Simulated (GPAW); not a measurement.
**FeAs (Westerveldite): which magnetic order is lowest**

A self-consistent run ends on one state, which hangs on the start. Several orders of FeAs (Westerveldite) are started in GPAW and their energies compared.

Method: PBE; plane waves with GPAW's PAW setups, scalar-relativistic, in GPAW 26.7.0.

Experimental background.

For FeAs, orthorhombic MnP-type (high-quality samples, literature value), “The interplay between magnetism, structure, and strong electron-phonon coupling in binary FeAs under pressure” (2010, arxiv:1012.1391) quotes earlier work: moment (Fe moment in the incommensurate spin-density-wave state) 0.5 μB [Literature value for a non-collinear incommensurate spin-density wave; moment is …].

Most raw output is cut from this account.

The database entry behind the starting cell differs from later determinations by our own check (old inner coordinates), so it need not match the best structure at ambient conditions.

## (1) The structure

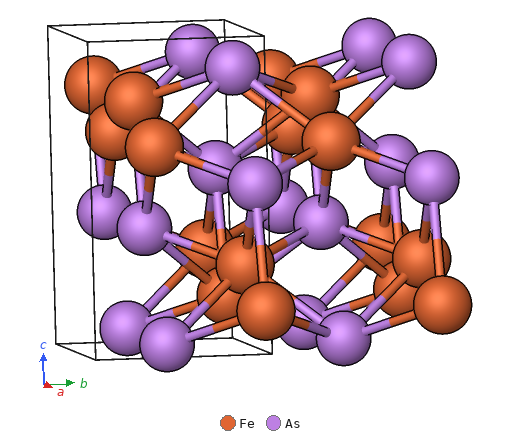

The cell as given, slightly off an axis (iron orange, arsenic purple). 2×2×1 cells are drawn.

## (2) Run 1 (ferro ++++)

The parallel start comes first: it fits the smallest cell, keeps the most symmetry and shows whether parallel moments form.

File order1.py:

```python
import json
import numpy as np
from ase import Atoms
from ase.parallel import paropen, parprint
from gpaw import GPAW

atoms = Atoms(['Fe', 'Fe', 'Fe', 'Fe', 'As', 'As', 'As', 'As'],
    cell=[[5.439, 0.0, 0.0],
         [0.0, 3.373, 0.0],
         [0.0, 0.0, 6.028]],
    scaled_positions=[[0.99, 0.75, 0.19],
         [0.01, 0.25, 0.81],
         [0.51, 0.25, 0.69],
         [0.49, 0.75, 0.31],
         [0.8, 0.75, 0.58],
         [0.2, 0.25, 0.42],
         [0.7, 0.25, 0.08],
         [0.3, 0.75, 0.92]],
    pbc=True,
    magmoms=[2.8, 2.8, 2.8, 2.8, 0.0, 0.0, 0.0, 0.0])
atoms.calc = GPAW(mode={'name': 'pw', 'ecut': 550},
    xc='PBE',
    kpts={'size': (6, 10, 6), 'gamma': True},
    occupations={'name': 'fermi-dirac', 'width': 0.05},
    convergence={'density': 1e-05, 'energy': 1e-05},
    maxiter=200,
    symmetry={'tolerance': 1e-4},
    txt='order1.txt')
e = atoms.get_potential_energy(force_consistent=True)
res = {'free_energy': e, 'energy_sigma0': atoms.get_potential_energy(), 'fermi_energy': atoms.calc.get_fermi_level()}
res['moments'] = atoms.get_magnetic_moments().tolist()
res['total'] = atoms.get_magnetic_moment()
parprint('site moments (muB):', np.round(res['moments'], 3))
parprint(f"total moment: {res['total']:.3f} muB")
parprint(f'free energy: {e:.6f} eV')
atoms.calc.write('order1.gpw')
with paropen('results.json', 'w') as f:
    json.dump(res, f)
```

Command:

```sh
OMP_NUM_THREADS=1 mpirun -n 4 gpaw python order1.py > order1.log
```

Elapsed: 8.4 min, on 4 MPI ranks of Intel Xeon 6975P-C (Granite Rapids), shared host; peak memory 1.8 GiB.

Spin moment in the augmentation sphere by atom:

| atom | spin moment in the augmentation sphere (μB) |
| --- | --- |
| Fe1 | 0.780 |
| Fe2 | 0.780 |
| Fe3 | 0.780 |
| Fe4 | 0.780 |
| As5 | -0.034 |
| As6 | -0.034 |
| As7 | -0.034 |
| As8 | -0.034 |

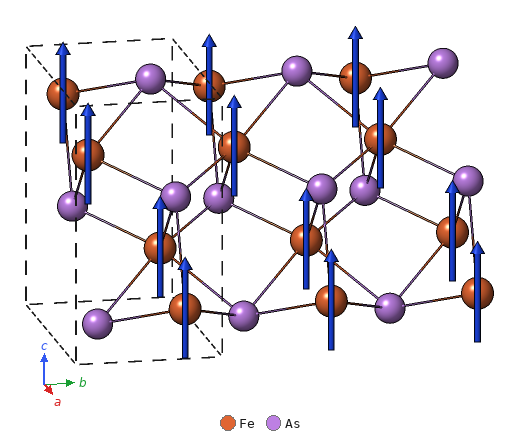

Spin moment in the augmentation sphere as arrows, the longest 0.780 μB. Up and down stand for the sign. Arrows give size and sign along the axis of quantisation, drawn up and down the page. 1×3×1 cells are drawn.

Read from the output:

- magnetization: 2.912 μB
- final state: ferromagnetic

After 24 cycles the largest moment stands at 0.780 μB.

## (3) Order 2, typed as antiferro ++--

Another pattern of signs weighs the neighbour shells otherwise.

order2.py is the script of step 2 with these lines changed:

```diff
@@ -19,3 +19,3 @@
     pbc=True,
-    magmoms=[2.8, 2.8, 2.8, 2.8, 0.0, 0.0, 0.0, 0.0])
+    magmoms=[2.8, 2.8, -2.8, -2.8, 0.0, 0.0, 0.0, 0.0])
 atoms.calc = GPAW(mode={'name': 'pw', 'ecut': 550},
@@ -27,3 +27,3 @@
     symmetry={'tolerance': 1e-4},
-    txt='order1.txt')
+    txt='order2.txt')
 e = atoms.get_potential_energy(force_consistent=True)
@@ -35,3 +35,3 @@
 parprint(f'free energy: {e:.6f} eV')
-atoms.calc.write('order1.gpw')
+atoms.calc.write('order2.gpw')
 with paropen('results.json', 'w') as f:
```

Command:

```sh
OMP_NUM_THREADS=1 mpirun -n 4 gpaw python order2.py > order2.log
```

Run time: 8.3 min. Hardware: 4 MPI ranks; peak memory 1.7 GiB; 33 min of CPU time.

Spin moment in the augmentation sphere by atom:

| atom | spin moment in the augmentation sphere (μB) |
| --- | --- |
| Fe1 | 1.04 |
| Fe2 | 1.04 |
| Fe3 | -1.04 |
| Fe4 | -1.04 |
| As5 | 0.00 |
| As6 | 0.00 |
| As7 | 0.00 |
| As8 | 0.00 |

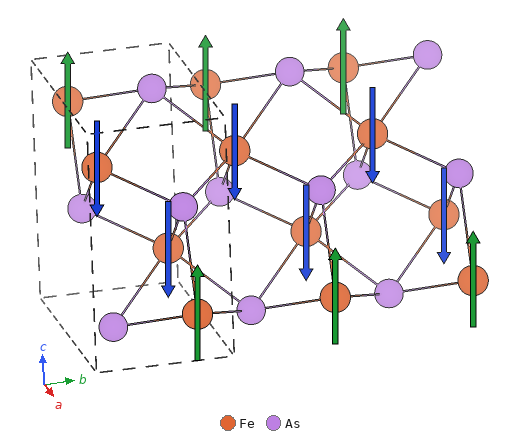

Spin moment in the augmentation sphere as arrows, the longest 1.04 μB. Up and down stand for the sign. Arrows give size and sign along the axis of quantisation, drawn up and down the page. The two directions have two colours. 1×3×1 cells are drawn.

This step gave:

```yaml
magnetization: 0 μB
final_state: antiferromagnetic
```

It lies 20.1 meV a seeded atom under the first start, and its largest moment is 1.04 μB against 0.780 μB.

## (4) Run 3 (antiferro +-+-)

Reversing part of the moments tests the sign of the couplings between them.

order3.py is the script of step 3 with these lines changed:

```diff
@@ -19,3 +19,3 @@
     pbc=True,
-    magmoms=[2.8, 2.8, -2.8, -2.8, 0.0, 0.0, 0.0, 0.0])
+    magmoms=[2.8, -2.8, 2.8, -2.8, 0.0, 0.0, 0.0, 0.0])
 atoms.calc = GPAW(mode={'name': 'pw', 'ecut': 550},
@@ -27,3 +27,3 @@
     symmetry={'tolerance': 1e-4},
-    txt='order2.txt')
+    txt='order3.txt')
 e = atoms.get_potential_energy(force_consistent=True)
@@ -35,3 +35,3 @@
 parprint(f'free energy: {e:.6f} eV')
-atoms.calc.write('order2.gpw')
+atoms.calc.write('order3.gpw')
 with paropen('results.json', 'w') as f:
```

Command:

```sh
OMP_NUM_THREADS=1 mpirun -n 4 gpaw python order3.py > order3.log
```

Wall time 7.2 min (4 MPI ranks); peak memory 1.7 GiB; 29 min of CPU time.

Spin moment in the augmentation sphere by atom:

| atom | spin moment in the augmentation sphere (μB) |
| --- | --- |
| Fe1 | 1.27 |
| Fe2 | -1.27 |
| Fe3 | 1.27 |
| Fe4 | -1.27 |
| As5 | 0.00 |
| As6 | 0.00 |
| As7 | 0.00 |
| As8 | 0.00 |

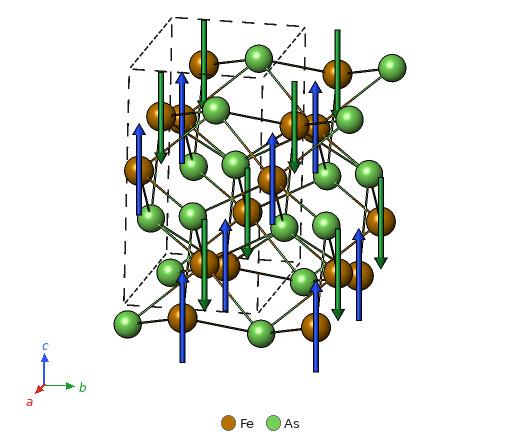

Spin moment in the augmentation sphere as arrows, the longest 1.27 μB. Up and down stand for the sign. Arrows give size and sign along the axis of quantisation, drawn up and down the page. The two directions have two colours. 2×2×1 cells are drawn.

Numbers from this step:

* magnetization: 0 μB
* final state: antiferromagnetic

It lies 32.4 meV a seeded atom under the first start, and its largest moment is 1.27 μB against 0.780 μB.

## (5) Run 4 (antiferro +--+)

order4.py is the script of step 4 with these lines changed:

```diff
@@ -19,3 +19,3 @@
     pbc=True,
-    magmoms=[2.8, -2.8, 2.8, -2.8, 0.0, 0.0, 0.0, 0.0])
+    magmoms=[2.8, -2.8, -2.8, 2.8, 0.0, 0.0, 0.0, 0.0])
 atoms.calc = GPAW(mode={'name': 'pw', 'ecut': 550},
@@ -27,3 +27,3 @@
     symmetry={'tolerance': 1e-4},
-    txt='order3.txt')
+    txt='order4.txt')
 e = atoms.get_potential_energy(force_consistent=True)
@@ -35,3 +35,3 @@
 parprint(f'free energy: {e:.6f} eV')
-atoms.calc.write('order3.gpw')
+atoms.calc.write('order4.gpw')
 with paropen('results.json', 'w') as f:
```

Command:

```sh
OMP_NUM_THREADS=1 mpirun -n 4 gpaw python order4.py > order4.log
```

Run time: 9.7 min. Hardware: 4 MPI ranks; peak memory 1.7 GiB.

Numbers from this step:

```yaml
magnetization: 0 μB
final_state: antiferromagnetic
largest_moment: 1.088 μB
```

It lies 25.0 meV a seeded atom under the first start, and its largest moment is 1.09 μB against 0.780 μB.

## (6) Run 5 (ferri +++-)

An opposed order shows whether the pairs that it reverses prefer unlike signs.

order5.py is the script of step 5 with these lines changed:

```diff
@@ -19,3 +19,3 @@
     pbc=True,
-    magmoms=[2.8, -2.8, -2.8, 2.8, 0.0, 0.0, 0.0, 0.0])
+    magmoms=[2.8, 2.8, 2.8, -2.8, 0.0, 0.0, 0.0, 0.0])
 atoms.calc = GPAW(mode={'name': 'pw', 'ecut': 550},
@@ -27,3 +27,3 @@
     symmetry={'tolerance': 1e-4},
-    txt='order4.txt')
+    txt='order5.txt')
 e = atoms.get_potential_energy(force_consistent=True)
@@ -35,3 +35,3 @@
 parprint(f'free energy: {e:.6f} eV')
-atoms.calc.write('order4.gpw')
+atoms.calc.write('order5.gpw')
 with paropen('results.json', 'w') as f:
```

Command:

```sh
OMP_NUM_THREADS=1 mpirun -n 4 gpaw python order5.py > order5.log
```

Run time: 12 min. Hardware: 4 MPI ranks; peak memory 1.8 GiB; 49 min of CPU time.

Read from the output:

* magnetization: 1.382 μB
* final state: ferrimagnetic
* largest moment: 1.296 μB

It lies 17.8 meV a seeded atom under the first start, and its largest moment is 1.30 μB against 0.780 μB.

## (7) Start 6: no spin polarisation

This run holds no moments, which gives a state to set the others against.

nospin.py is the script of step 6 with these lines changed:

```diff
@@ -18,4 +18,3 @@
          [0.3, 0.75, 0.92]],
-    pbc=True,
-    magmoms=[2.8, 2.8, 2.8, -2.8, 0.0, 0.0, 0.0, 0.0])
+    pbc=True)
 atoms.calc = GPAW(mode={'name': 'pw', 'ecut': 550},
@@ -27,11 +26,7 @@
     symmetry={'tolerance': 1e-4},
-    txt='order5.txt')
+    txt='nospin.txt')
 e = atoms.get_potential_energy(force_consistent=True)
 res = {'free_energy': e, 'energy_sigma0': atoms.get_potential_energy(), 'fermi_energy': atoms.calc.get_fermi_level()}
-res['moments'] = atoms.get_magnetic_moments().tolist()
-res['total'] = atoms.get_magnetic_moment()
-parprint('site moments (muB):', np.round(res['moments'], 3))
-parprint(f"total moment: {res['total']:.3f} muB")
 parprint(f'free energy: {e:.6f} eV')
-atoms.calc.write('order5.gpw')
+atoms.calc.write('nospin.gpw')
 with paropen('results.json', 'w') as f:
```

Command:

```sh
OMP_NUM_THREADS=1 mpirun -n 4 gpaw python nospin.py > nospin.log
```

It took 2.6 min on 4 MPI ranks; peak memory 1.3 GiB.

Numbers from this step:

```yaml
final_state: non-magnetic (no spin polarisation)
```

It lies 45.5 meV a seeded atom over the first start.

## (8) Energies of the orders

These are free energies at a smearing of 0.05 eV, so its entropy term is in the differences. They are divided by the number of seeded atoms, so that cells of unlike size compare.

Orders:

| start | final state | typed order kept | energy over the lowest (meV a seeded atom) | largest site moment (μB) | net moment (μB a primitive cell) | mesh matched | CPU time (s) |
| --- | --- | --- | --- | --- | --- | --- | --- |
| ferro ++++ | ferromagnetic | yes | 32.38 | 0.7803 | 2.912 | yes | 2021 |
| antiferro ++-- | antiferromagnetic | yes | 12.27 | 1.042 | 0 | yes | 1982 |
| antiferro +-+- | antiferromagnetic | yes | 0 | 1.269 | 0 | yes | 1730 |
| antiferro +--+ | antiferromagnetic | yes | 7.389 | 1.088 | 0 | yes | 2320 |
| ferri +++- | ferrimagnetic | yes | 14.55 | 1.296 | 1.382 | yes | 2961 |
| no spin polarisation | non-magnetic | - | 77.86 | 0 | 0 | yes | 616 |

## (9) Results

```
lowest state found                 : antiferromagnetic (typed antiferro +-+-)
largest site moment                : 1.27 μB
next state                         : antiferromagnetic, 7.39 meV a seeded atom higher
energy gained by spin polarisation : 77.9 meV a seeded atom
```

**Reading.** The lowest state found is antiferromagnetic, reached from the start antiferro +-+-, with moments up to 1.27 μB. The next state costs 7.4 meV a seeded atom. This is the lowest of 6 finished starts, no proof of the ground state. Computed site moments are spin alone, inside the augmentation sphere; measured ones also hold the orbital part and what lies outside the sphere, and fluctuations can lower them.

Comparison with the measured values:

```
        quantity  measured              PBE
moment (Fe) (μB)       0.5  1.27 (+153.9 %)
```

Measured values from arxiv:1012.1391 (2010).

**Verdict.** The moment is off by +153.9 %. No cell relaxation is part of this session.

[Logs and program files are shortened in this print: banners, set-up blocks, solver, clock and traceback lines can be left out without a mark of their own.]

[Logs are printed without paths, hosts, clocks, repeated set-up lines and the standing remarks that a program may print on its own settings, such as how far it seeks lower states.]

[Hosts, paths, dates, database ids (printed as entryN), source tags and the programs' standing remarks are cut or masked in the printed files.]

[Where a cell is said to come from a database of computed structures, the database is the Materials Project.]
